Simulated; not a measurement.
# How the atoms sit in SrPd₂

SrPd₂ in the cubic space group Fd3̄m, a = 7.682 Å. This is the relaxed structure, by LDA.

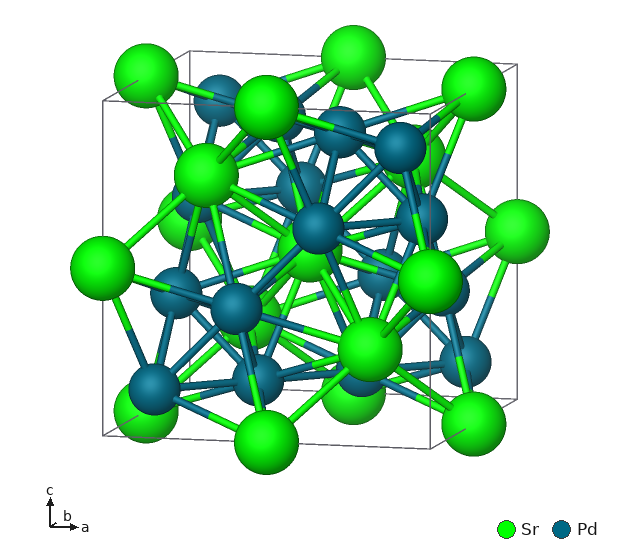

The frame is the conventional cell.

Around each Sr lie four Sr, at the corners of a regular tetrahedron, 3.33 Å away. Each Pd has six Sr and six Pd neighbours, six at 2.72 Å and six at 3.18 Å, at the corners of a distorted icosahedron.

The conventional cell holds 8 formula units in 453.4 Å³, which makes a density of 8.80 g/cm³. The run says nothing on whether this crystal structure is the stable one.

Run time: 70 s on 1 thread of Arm Neoverse V1, shared host (cell relaxation, LDA, SrPd2, 6 atoms, k-mesh 9×9×9, cutoff 420 eV).
